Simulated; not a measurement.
# Phonon branches of TlCl

TlCl in the cubic space group Pm3̄m, with a = 3.694 Å. The plot shows phonons computed with LDA from force constants that density-functional perturbation theory gave on 4 × 4 × 4 wavevectors (a plane-wave cutoff of 420 eV and 12 × 12 × 12 k-points), at the computed lattice constants. The density of states is smoothed a little.

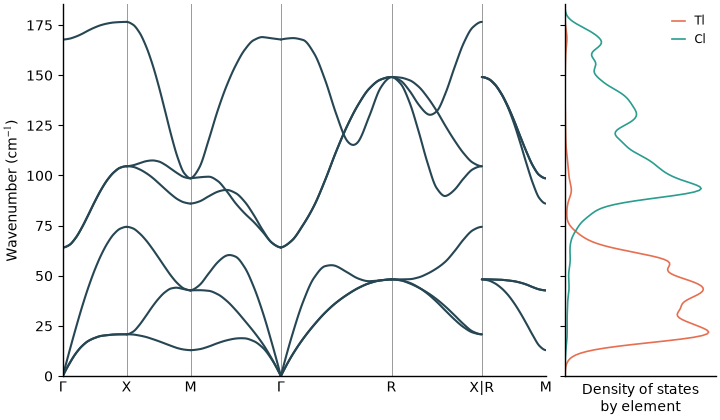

**Which of the acoustic branches coincide along a line from Γ?** Along Γ–X, for example, the two lowest branches coincide: they are the transverse acoustic pair, which reaches 20.8 cm⁻¹ at X.

**What do the slopes of the acoustic branches at Γ tell?** The slopes of the acoustic branches next to Γ give speeds of sound towards X of 1.3 km/s for the two transverse waves and 2.6 km/s for the longitudinal one.

**How many atoms does the primitive cell hold, judging by the number of branches?** Two: there are 6 branches, three for each atom.

**What is the highest frequency on the path, in cm⁻¹ and in THz?** 177 cm⁻¹, which is 5.29 THz.

In the lowest 30 % of the frequency range Tl has 98 % of the density of states, in the highest quarter Cl has 98 %. The LO–TO splitting is included. It puts the highest mode at Γ, approached from X, at 168 cm⁻¹; without it all modes there would lie at 64.1 cm⁻¹ or below.

The lowest polar modes of TlCl at the zone centre depend strongly on volume, functional and k-points, so their values here are no measure of the real ones.

Cost of the run (DFPT phonons, LDA, TlCl, 2 atoms, k-mesh 12×12×12, cutoff 420 eV, q-mesh 4×4×4): 3.5 min of wall time on 4 threads of Arm Neoverse V2, shared host.
